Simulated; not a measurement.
# H_i (8-fold void) in Al2O3 (R-3c), charge +1

Wanted: the geometry of H_i (8-fold void) at charge +1 in Al2O3 (R-3c), and the states that it brings. We take a cell of 80 host atoms with 1 H put in.

Program: an electronic-structure code. Level of theory: plane-wave PAW DFT, PBEsol; relaxation and single points of a defect supercell at fixed charge in a uniform background. Results are calculated unless marked as measured.

### 1. Starting point

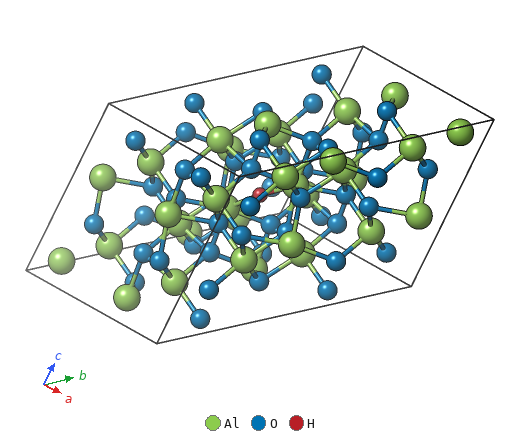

The starting structure, seen slightly off an axis (aluminium green, oxygen blue, hydrogen red). Bonds to atoms that aren't drawn are left out.

The cell holds 81 atoms: 32 Al, 48 O and 1 H. Its edges and angles: a = 10.280 Å, b = 10.280 Å, c = 10.280 Å, α = 55.3°, β = 55.3°, γ = 55.3°. It derives from Al2O3 (space group R-3c). Nearest the centre at fractional (0.495, 0.496, 0.009): H81 at 0.00 Å, Al63 at 1.93 Å, Al12 at 1.93 Å, O47 at 1.93 Å, O10 at 1.93 Å, O59 at 1.98 Å, O28 at 1.99 Å, O75 at 2.04 Å. The cell carries charge +1.

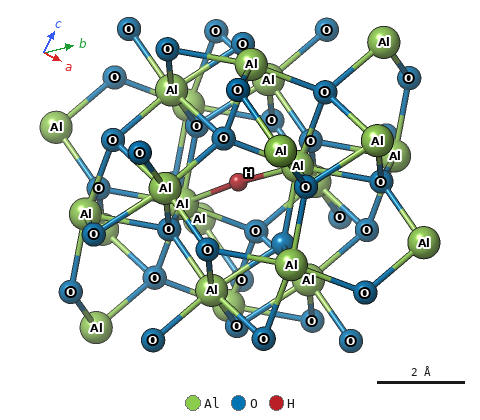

The atoms within 5 Å of the centre.

Screening for the image-charge correction: ε∞ = (3.30, 3.30, 3.26), ε0 = (9.72, 9.72, 11.81), computed on the host (DFPT, PBEsol).

The cell's shortest repeat is 9.5 Å.

### 2. Geometry, PBEsol

Each atom starts 0.08 Å or so off its site in a random direction. Forces are taken at one point at (¼, ¼, ¼). The cell holds 1 electron fewer than the neutral one, with a uniform background that keeps it neutral on the whole.

Input file qp1.relax/input.yaml:

```yaml
crystal:
  lattice:
    - [4.77386743, 2.75619364, 8.67653806]
    - [-4.77386743, 2.75619364, 8.67653806]
    - [0.0, -5.51238729, 8.67653806]
  atoms:
    - { symbol: Al, position: [0.32396044, 0.32396044, 0.32396044] }
    - { symbol: Al, position: [0.42603956, 0.42603956, 0.42603956] }
    - { symbol: Al, position: [0.07396044, 0.07396044, 0.07396044] }
    - { symbol: Al, position: [0.17603956, 0.17603956, 0.17603956] }
    - { symbol: O, position: [0.22207012, 0.02792988, 0.375] }
    - { symbol: O, position: [0.47207012, 0.125, 0.27792988] }
    - { symbol: O, position: [0.02792988, 0.375, 0.22207012] }
    - { symbol: O, position: [0.375, 0.22207012, 0.02792988] }
    - { symbol: O, position: [0.125, 0.27792988, 0.47207012] }
    - { symbol: O, position: [0.27792988, 0.47207012, 0.125] }
    - { symbol: Al, position: [0.32396044, 0.32396044, 0.82396044] }
    - { symbol: Al, position: [0.42603956, 0.42603956, 0.92603956] }
    - { symbol: Al, position: [0.07396044, 0.07396044, 0.57396044] }
    - { symbol: Al, position: [0.17603956, 0.17603956, 0.67603956] }
    - { symbol: O, position: [0.22207012, 0.02792988, 0.875] }
    - { symbol: O, position: [0.47207012, 0.125, 0.77792988] }
    - { symbol: O, position: [0.02792988, 0.375, 0.72207012] }
    - { symbol: O, position: [0.375, 0.22207012, 0.52792988] }
    - { symbol: O, position: [0.125, 0.27792988, 0.97207012] }
    - { symbol: O, position: [0.27792988, 0.47207012, 0.625] }
    - { symbol: Al, position: [0.32396044, 0.82396044, 0.32396044] }
    - { symbol: Al, position: [0.42603956, 0.92603956, 0.42603956] }
    - { symbol: Al, position: [0.07396044, 0.57396044, 0.07396044] }
    - { symbol: Al, position: [0.17603956, 0.67603956, 0.17603956] }
    - { symbol: O, position: [0.22207012, 0.52792988, 0.375] }
    - { symbol: O, position: [0.47207012, 0.625, 0.27792988] }
    - { symbol: O, position: [0.02792988, 0.875, 0.22207012] }
    - { symbol: O, position: [0.375, 0.72207012, 0.02792988] }
    - { symbol: O, position: [0.125, 0.77792988, 0.47207012] }
    - { symbol: O, position: [0.27792988, 0.97207012, 0.125] }
    - { symbol: Al, position: [0.32396044, 0.82396044, 0.82396044] }
    - { symbol: Al, position: [0.42603956, 0.92603956, 0.92603956] }
    - { symbol: Al, position: [0.07396044, 0.57396044, 0.57396044] }
    - { symbol: Al, position: [0.17603956, 0.67603956, 0.67603956] }
    - { symbol: O, position: [0.22207012, 0.52792988, 0.875] }
    - { symbol: O, position: [0.47207012, 0.625, 0.77792988] }
    - { symbol: O, position: [0.02792988, 0.875, 0.72207012] }
    - { symbol: O, position: [0.375, 0.72207012, 0.52792988] }
    - { symbol: O, position: [0.125, 0.77792988, 0.97207012] }
    - { symbol: O, position: [0.27792988, 0.97207012, 0.625] }
    - { symbol: Al, position: [0.82396044, 0.32396044, 0.32396044] }
    - { symbol: Al, position: [0.92603956, 0.42603956, 0.42603956] }
    - { symbol: Al, position: [0.57396044, 0.07396044, 0.07396044] }
    - { symbol: Al, position: [0.67603956, 0.17603956, 0.17603956] }
    - { symbol: O, position: [0.72207012, 0.02792988, 0.375] }
    - { symbol: O, position: [0.97207012, 0.125, 0.27792988] }
    - { symbol: O, position: [0.52792988, 0.375, 0.22207012] }
    - { symbol: O, position: [0.875, 0.22207012, 0.02792988] }
    - { symbol: O, position: [0.625, 0.27792988, 0.47207012] }
    - { symbol: O, position: [0.77792988, 0.47207012, 0.125] }
    - { symbol: Al, position: [0.82396044, 0.32396044, 0.82396044] }
    - { symbol: Al, position: [0.92603956, 0.42603956, 0.92603956] }
    - { symbol: Al, position: [0.57396044, 0.07396044, 0.57396044] }
    - { symbol: Al, position: [0.67603956, 0.17603956, 0.67603956] }
    - { symbol: O, position: [0.72207012, 0.02792988, 0.875] }
    - { symbol: O, position: [0.97207012, 0.125, 0.77792988] }
    - { symbol: O, position: [0.52792988, 0.375, 0.72207012] }
    - { symbol: O, position: [0.875, 0.22207012, 0.52792988] }
    - { symbol: O, position: [0.625, 0.27792988, 0.97207012] }
    - { symbol: O, position: [0.77792988, 0.47207012, 0.625] }
    - { symbol: Al, position: [0.82396044, 0.82396044, 0.32396044] }
    - { symbol: Al, position: [0.92603956, 0.92603956, 0.42603956] }
    - { symbol: Al, position: [0.57396044, 0.57396044, 0.07396044] }
    - { symbol: Al, position: [0.67603956, 0.67603956, 0.17603956] }
    - { symbol: O, position: [0.72207012, 0.52792988, 0.375] }
    - { symbol: O, position: [0.97207012, 0.625, 0.27792988] }
    - { symbol: O, position: [0.52792988, 0.875, 0.22207012] }
    - { symbol: O, position: [0.875, 0.72207012, 0.02792988] }
    - { symbol: O, position: [0.625, 0.77792988, 0.47207012] }
    - { symbol: O, position: [0.77792988, 0.97207012, 0.125] }
    - { symbol: Al, position: [0.82396044, 0.82396044, 0.82396044] }
    - { symbol: Al, position: [0.92603956, 0.92603956, 0.92603956] }
    - { symbol: Al, position: [0.57396044, 0.57396044, 0.57396044] }
    - { symbol: Al, position: [0.67603956, 0.67603956, 0.67603956] }
    - { symbol: O, position: [0.72207012, 0.52792988, 0.875] }
    - { symbol: O, position: [0.97207012, 0.625, 0.77792988] }
    - { symbol: O, position: [0.52792988, 0.875, 0.72207012] }
    - { symbol: O, position: [0.875, 0.72207012, 0.52792988] }
    - { symbol: O, position: [0.625, 0.77792988, 0.97207012] }
    - { symbol: O, position: [0.77792988, 0.97207012, 0.625] }
    - { symbol: H, position: [0.494839, 0.495925, 0.009237] }
  host:
    repeats: [2, 2, 2]
    atoms:
      - { symbol: Al, position: [0.64792089, 0.64792089, 0.64792089] }
      - { symbol: Al, position: [0.85207911, 0.85207911, 0.85207911] }
      # ... 8 more atoms of the perfect host
total_charge: 1
basis:
  ecutwfc: 420
  xc_grid: 2
hamiltonian:
  xc: pbesol
kpoints:
  mp_grid: { grid: [1, 1, 1], shift: [0.25, 0.25, 0.25] }
scf:
  occupations: { method: fixed }
  max_iter: 60
output:
  forces: true
  charged_corrections:
    epsilon: [3.3, 3.3, 3.26]
    static_epsilon: [9.72, 9.72, 11.81]
    defect_position: [0.494839, 0.495925, 0.009237]
relax:
  f_tol: 0.01
  max_steps: 80
  random_displacement: { amplitude: 0.08, seed: 4059 }
checkpoint:
  write: "../qp1.relax.run"
  compress: false
  write_wavefunctions: true
  write_every: 100000
```

Started as:

```
$ dft run input.yaml --threads 2 --pin off --max-ram 3768MiB --backend cpu --events-out ev --progress --plain --runs-dir out
```

Numbers of over 12 decimals in the logs are rounded to 6 here.

What it wrote:

```text
[... repeated set-up lines and file paths are left out, and long positions are rounded to six places ...]
Engine: dft, aarch64-unknown-linux-gnu
Pseudopotentials: kind: paw
Pseudopotential: Al, paw, valence charge 3, recommended cutoff 420 eV (normal), Al.paw
Pseudopotential: O, paw, valence charge 6, recommended cutoff 420 eV (normal), O.paw
Pseudopotential: H, paw, valence charge 1, recommended cutoff 420 eV (normal), H.paw
Functional definition: PBEsol
  exchange = pbesol_x
  correlation = pbesol_c
Crystal: 81 atoms, lattice volume = 684.980 Å³
Basis set: ecut = 420 eV, 13367 PW (Γ), exchange–correlation on 144×144×144 points (8 copies of the dense FFT grid, shifted against one another)
Bands: 273, of which v1, the nominal top of the filled ones, is band 192 counted from 1 (191 counted from 0)
Symmetry: 1 space group operations
k-points: 1
Non-local potential: Al, projectors of the file, l = 0: 2, l = 1: 2, l = 2: 1
Non-local potential: O, projectors of the file, l = 0: 2, l = 1: 2, l = 2: 1
Non-local potential: H, projectors of the file, l = 0: 2, l = 1: 1
PAW form: soft (Blöchl's): semilocal exchange-correlation on the pseudo side does not see the compensation charge
PAW frozen core: Al, regenerated for the run's functional, and the local potential with it (the file was generated under x = pbe(κ = 0.804, μ = 0.219515), c = pbe(β = 0.066725))
PAW frozen core: O, regenerated for the run's functional, and the local potential with it (the file was generated under x = pbe(κ = 0.804, μ = 0.219515), c = pbe(β = 0.066725))
PAW one-centre angular grid: Al, 110 points (default); XC on 64 Gauss nodes
PAW one-centre angular grid: O, 110 points (default); XC on 64 Gauss nodes
PAW one-centre angular grid: H, 110 points (default); XC on 64 Gauss nodes
Initial density: superposition of atomic densities (neutral atoms scaled as one to the charged cell's electrons: chi_scale 0, normalization atom), corrected by the library's trained network
Initial wavefunctions: pseudopotential atomic-orbital guess
Functional: x = pbesol(κ = 0.804, μ = 0.123457), c = pbesol(β = 0.046)
SCF iter   1: F=—  HF=-43848.874279 eV  |F-HF|=—  |Δ(HF+E_count)|=         —  Δρ=1.47e-2  dr2=2.02e0  ethr=1.77e-3  ⟨swp⟩=5.0  Hψ=870  notcnv=0  defer=79
preconditioner: auto → Resta (q_TF=auto, 2.477 Å⁻¹)  ε∞=3.6  [insulator: Δε(μ)=3.386 eV  Ē_g=17.337 eV  n_scr=174 (ndim 8)  ℏωp=27.8 eV  f_vac=0.000  ε∞_Penn≈3.6]
SCF iter   2: F=—  HF=-43848.305971 eV  |F-HF|=—  |Δ(HF+E_count)|=   5.68e-1  Δρ=5.58e-3  dr2=3.37e-1  ethr=5.25e-4  ⟨swp⟩=3.0  Hψ=428  notcnv=0  defer=79
SCF iter   3: F=—  HF=-43848.200635 eV  |F-HF|=—  |Δ(HF+E_count)|=   1.05e-1  Δρ=1.87e-3  dr2=2.79e-2  ethr=8.77e-5  ⟨swp⟩=3.0  Hψ=344  notcnv=0  defer=79
SCF iter   4: F=—  HF=-43848.192306 eV  |F-HF|=—  |Δ(HF+E_count)|=   8.33e-3  Δρ=8.15e-4  dr2=3.47e-3  ethr=7.28e-6  ⟨swp⟩=3.0  Hψ=428  notcnv=0  defer=79
SCF iter   5: F=—  HF=-43848.191523 eV  |F-HF|=—  |Δ(HF+E_count)|=   7.83e-4  Δρ=4.24e-4  dr2=9.80e-4  ethr=9.03e-7  ⟨swp⟩=2.0  Hψ=389  notcnv=0  defer=79
SCF iter   6: F=—  HF=-43848.191765 eV  |F-HF|=—  |Δ(HF+E_count)|=   2.42e-4  Δρ=8.37e-5  dr2=2.91e-5  ethr=2.55e-7  ⟨swp⟩=2.0  Hψ=389  notcnv=0  defer=79
SCF iter   7: F=—  HF=-43848.191768 eV  |F-HF|=—  |Δ(HF+E_count)|=   3.12e-6  Δρ=4.05e-5  dr2=8.45e-6  ethr=7.59e-9  ⟨swp⟩=2.0  Hψ=384  notcnv=0  defer=79
SCF iter   8: F=-43848.191767 eV  HF=-43848.191767 eV  |F-HF|=1.20e-8  |Δ(HF+E_count)|=   1.48e-6  Δρ=8.34e-6  dr2=3.75e-7  ethr=6.51e-10  ⟨swp⟩=4.0  Hψ=800  notcnv=0
SCF 1 converged in 8 iterations: F = -43848.191767 eV  dr2 = 3.75e-7
  greatest PAW one-centre occupation: 0.862 electrons in one spin orbital (limit 2), on the O atom at site 46 (counted from 0), in its partial waves of l = 0
relax step   1: F+E_penalty+E_count = -43848.19176666 eV  Δ(F+E_penalty+E_count) = +0.000e0 eV  max|allowed force component| = 3.828e0 eV/Å  Δτ_max = 0.0000 Å  (8 SCF iters, dr2 threshold 2.50e-6 eV, accepted)
[... the SCF cycles and remarks between the steps are left out from here to the last step ...]
relax step   2: F+E_penalty+E_count = -43851.51064265 eV  Δ(F+E_penalty+E_count) = -3.319e0 eV  max|allowed force component| = 2.163e0 eV/Å  Δτ_max = 0.1654 Å  (6 SCF iters, dr2 threshold 1.00e-4 eV, accepted)
relax step   3: F+E_penalty+E_count = -43853.37278392 eV  Δ(F+E_penalty+E_count) = -1.862e0 eV  max|allowed force component| = 1.723e0 eV/Å  Δτ_max = 0.1952 Å  (6 SCF iters, dr2 threshold 1.00e-4 eV, accepted)
relax step   4: F+E_penalty+E_count = -43854.19093485 eV  Δ(F+E_penalty+E_count) = -8.182e-1 eV  max|allowed force component| = 1.718e0 eV/Å  Δτ_max = 0.1953 Å  (5 SCF iters, dr2 threshold 1.00e-4 eV, accepted)
relax step   5: F+E_penalty+E_count = -43854.51791522 eV  Δ(F+E_penalty+E_count) = -3.270e-1 eV  max|allowed force component| = 1.859e0 eV/Å  Δτ_max = 0.1269 Å  (5 SCF iters, dr2 threshold 1.00e-4 eV, accepted)
relax step   6: F+E_penalty+E_count = -43855.03919514 eV  Δ(F+E_penalty+E_count) = -5.213e-1 eV  max|allowed force component| = 7.465e-1 eV/Å  Δτ_max = 0.1951 Å  (5 SCF iters, dr2 threshold 1.00e-4 eV, accepted)
relax step   7: F+E_penalty+E_count = -43855.01365934 eV  Δ(F+E_penalty+E_count) = +2.554e-2 eV  max|allowed force component| = 3.818e0 eV/Å  Δτ_max = 0.1999 Å  (5 SCF iters, dr2 threshold 8.99e-5 eV, rejected (line search))
relax step   8: F+E_penalty+E_count = -43855.21903526 eV  Δ(F+E_penalty+E_count) = -1.798e-1 eV  max|allowed force component| = 8.491e-1 eV/Å  Δτ_max = 0.0967 Å  (8 SCF iters, accepted)
relax step   9: F+E_penalty+E_count = -43855.27063295 eV  Δ(F+E_penalty+E_count) = -5.160e-2 eV  max|allowed force component| = 1.531e-1 eV/Å  Δτ_max = 0.1000 Å  (5 SCF iters, dr2 threshold 1.00e-4 eV, accepted)
relax step  10: F+E_penalty+E_count = -43855.27179100 eV  Δ(F+E_penalty+E_count) = -1.158e-3 eV  max|allowed force component| = 5.727e-2 eV/Å  Δτ_max = 0.0221 Å  (5 SCF iters, dr2 threshold 1.46e-6 eV, accepted)
relax step  11: F+E_penalty+E_count = -43855.27263992 eV  Δ(F+E_penalty+E_count) = -8.489e-4 eV  max|allowed force component| = 9.878e-3 eV/Å  Δτ_max = 0.0051 Å  (5 SCF iters, dr2 threshold 2.05e-7 eV, accepted)
iter 1 solved again at ethr=1.67e-11 eV; its pass at ethr=3.10e-3 eV (dr2=6.42e-8 eV) is discarded
SCF iter   1: F=—  HF=-43855.272605 eV  |F-HF|=—  |Δ(HF+E_count)|=         —  Δρ=3.20e-6  dr2=6.43e-8  ethr=1.67e-11  ⟨swp⟩=1.0  Hψ=621  notcnv=0  defer=77
SCF iter   2: F=-43855.272640 eV  HF=-43855.272640 eV  |F-HF|=2.96e-9  |Δ(HF+E_count)|=   3.49e-5  Δρ=1.53e-6  dr2=1.70e-8  ethr=1.67e-11  ⟨swp⟩=4.0  Hψ=675  notcnv=0
SCF 12 converged in 2 iterations: F = -43855.272640 eV  dr2 = 1.70e-8
relax step  12: F+E_penalty+E_count = -43855.27263994 eV  Δ(F+E_penalty+E_count) = -2.080e-8 eV  max|allowed force component| = 9.890e-3 eV/Å  Δτ_max = 0.0000 Å  (2 SCF iters, accepted)
NSCF: frozen V_eff on 1 k-points
the band table was solved once a step of the walk had ended and its energy, with any forces and stress, was formed, with the checks that follow a solve (1416 applications of the Hamiltonian). They found nothing against the state; [...]
SCF converged after 2 iterations
Free energy (F): -43855.272640 eV
Harris-Foulkes:  -43855.272640 eV  (|F-HF|=2.96e-9)
Internal energy: -43855.272640 eV  (E = F + TS)
E sigma→0 (E₀):  -43855.272640 eV
Fermi energy:    7.528221 eV
--- Per-component energies (eV) ---
  E_band       = 461.107921
  E_kinetic    = 9428.397081
  E_local      = -15839.833474  (includes V_loc(G=0)·N_el)
  E_nonlocal   = 2611.724975
  E_hartree    = 5833.149955
  E_xc         = -4846.727469
  E_vxc        = -5540.972622  (∫ρ·V_xc dr)
  E_paw        = -21894.349932  (= ΣΔE_a)
  E_vpaw       = -1864.626870  (= ΣTr[D̂ρ^β])
  E_aug_tail   = 0.120023  (compensation charges beyond the density's cutoff)
  E_ewald      = -19150.060067
  E_core_change = 2.306268  (= ΣΔE_core)
  E_smearing   = -0.000000  (= −TS)
  E_closure    = -0.000000  (closes the sum)
  E_deformation_potential = 18.625975  (in the stress; not in F)
  Σ components = -43855.272640   (vs F -43855.272640, Δ=0.00e0)
--- Forces (eV/Å), atoms counted from 1 ---
  atom   1  Al    -0.00259286    -0.00090628    -0.00060525
  atom   2  Al    -0.00385897    -0.00017035     0.00919714
  [... 7 atoms left out ...]
  atom  10  O     -0.00341473     0.00346738    -0.00132674
  [... 1 atom left out ...]
  atom  12  Al     0.00278021    -0.00233866    -0.00481057
  [... 15 atoms left out ...]
  atom  28  O     -0.00050305     0.00325713    -0.00014002
  [... 7 atoms left out ...]
  atom  36  O     -0.00162554     0.00028120     0.00391328
  [... 10 atoms left out ...]
  atom  47  O      0.00658076     0.00757977     0.00005234
  [... 11 atoms left out ...]
  atom  59  O      0.00419598     0.00053422     0.00437429
  [... 3 atoms left out ...]
  atom  63  Al     0.00184991    -0.00989054     0.00494479
  [... 11 atoms left out ...]
  atom  75  O     -0.00199260     0.00165299     0.00086099
  [... 5 atoms left out ...]
  atom  81  H     -0.00112864    -0.00270515    -0.00572618
  max |Σ_I F_I| component: 6.63e-6 eV/Å
--- Charged-cell corrections in eV (Makov–Payne, q = +1.000 e, ε = [9.720, 9.720, 11.810]) ---
  F (periodic)     = -43855.272640  (uncorrected; the corrections below are reported, never added to it)
  E_corr1          = +0.227441  (monopole, q²α_M/2ε̄L, of the cell on which ε is isotropic)
  F Makov-Payne    = -43855.045199  (F + E_corr1; no measured alignment; for a localised charge, not one spread in a band: unchecked)
  no potential alignment in this run, which stands beside a crystal: run the host's input off dft write-host-input, and read the two finished runs by dft place-levels (neither reads a slab, a wire or a sheet, whose cell leaves a vacuum)
--- Band table (eV) ---
  k-point 0: bands = ["-12.2529", "-11.3541", "-10.9003", "-10.5420", [... 265 left out ...] "20.6180", "20.6376", "20.6878", "20.7157"]
--- Relaxed structure (12 steps of the walk, 11 accepted, 0 SCFs on fresh bases) ---
  F+E_penalty+E_count = -43855.27263994 eV   max|allowed force component| = 9.890e-3 eV/Å
  atoms:
    - { symbol: Al, position: [0.311012, 0.315640, 0.337339] }
    - { symbol: Al, position: [0.419446, 0.432817, 0.429522] }
    [... 7 atoms left out ...]
    - { symbol: O, position: [0.289036, 0.468005, 0.125447] }
    [... 1 atom left out ...]
    - { symbol: Al, position: [0.426462, 0.425906, 0.920529] }
    [... 15 atoms left out ...]
    - { symbol: O, position: [0.377672, 0.722044, 0.027041] }
    [... 7 atoms left out ...]
    - { symbol: O, position: [0.471842, 0.625418, 0.777288] }
    [... 10 atoms left out ...]
    - { symbol: O, position: [0.533631, 0.383511, 0.199217] }
    [... 11 atoms left out ...]
    - { symbol: O, position: [0.625083, 0.278679, 0.969898] }
    [... 3 atoms left out ...]
    - { symbol: Al, position: [0.582103, 0.589525, 0.064177] }
    [... 11 atoms left out ...]
    - { symbol: O, position: [0.722540, 0.531569, 0.872580] }
    [... 5 atoms left out ...]
    - { symbol: H, position: [0.468855, 0.433278, 0.124539] }
```

Elapsed: 2.4 min, on 2 threads of Arm Neoverse V2, shared host; peak memory 1.4 GiB.

(Part 1 of 2 ends here.)

[Logs are printed without paths, hosts, clocks, repeated set-up lines and the standing remarks that a program may print on its own settings, such as how far it seeks lower states.]

[Hosts, paths, dates, database ids (printed as entryN), source tags and the programs' standing remarks are cut or masked in the printed files.]

[A defect's name tells the site on which it was built; relaxed atoms can leave that site.]

[For some hosts the program warned that the k-mesh of the response run may be too coarse for force constants and the static dielectric constant; such warnings are not shown here.]
